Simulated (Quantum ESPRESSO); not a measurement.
# Band structure of ZrS₂

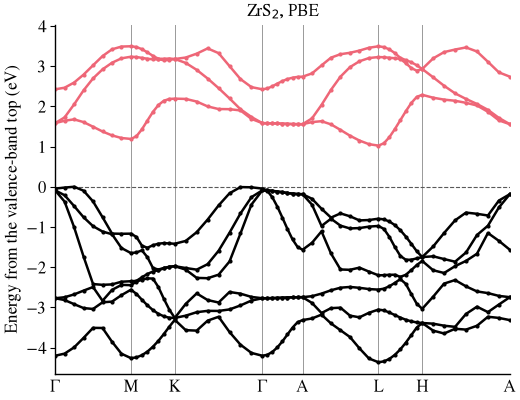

ZrS₂ in the trigonal space group P3̄m1, a = 3.691 Å and c = 6.041 Å. The bands below were computed with PBE in Quantum ESPRESSO (a plane-wave cutoff of 789 eV). Dots are the computed points. Zero is the top of the valence band.

On the lines shown, the highest filled state is between Γ and M (about 25 % of the way from Γ), the lowest empty one at L. That makes an indirect gap of 1.02 eV. Vertical transitions start at 1.63 eV, at Γ. Another maximum, between Γ and K (about 25 % of the way from Γ), lies only 8 meV lower. The top valence bands (6 of them) reach down to −4.4 eV. PBE as a rule gives too small a gap, so the measured one is probably larger.

Wall times in the study that this comes from, which may hold more runs than are used here (Quantum ESPRESSO's pw.x, PBE, ZrS2, 3 atoms, cutoff 58 Ry), all on 4 MPI ranks of Arm Neoverse V1, shared host:

| run | k-mesh | wall time |
| --- | --- | --- |
| SCF | 6×6×4 | 9.2 s |
| bands at fixed density | – | 8.6 s |

Each time is that of one step. Some steps read the files of earlier runs, which need not all be listed here.

[This study's Quantum ESPRESSO runs used version 7.5.]
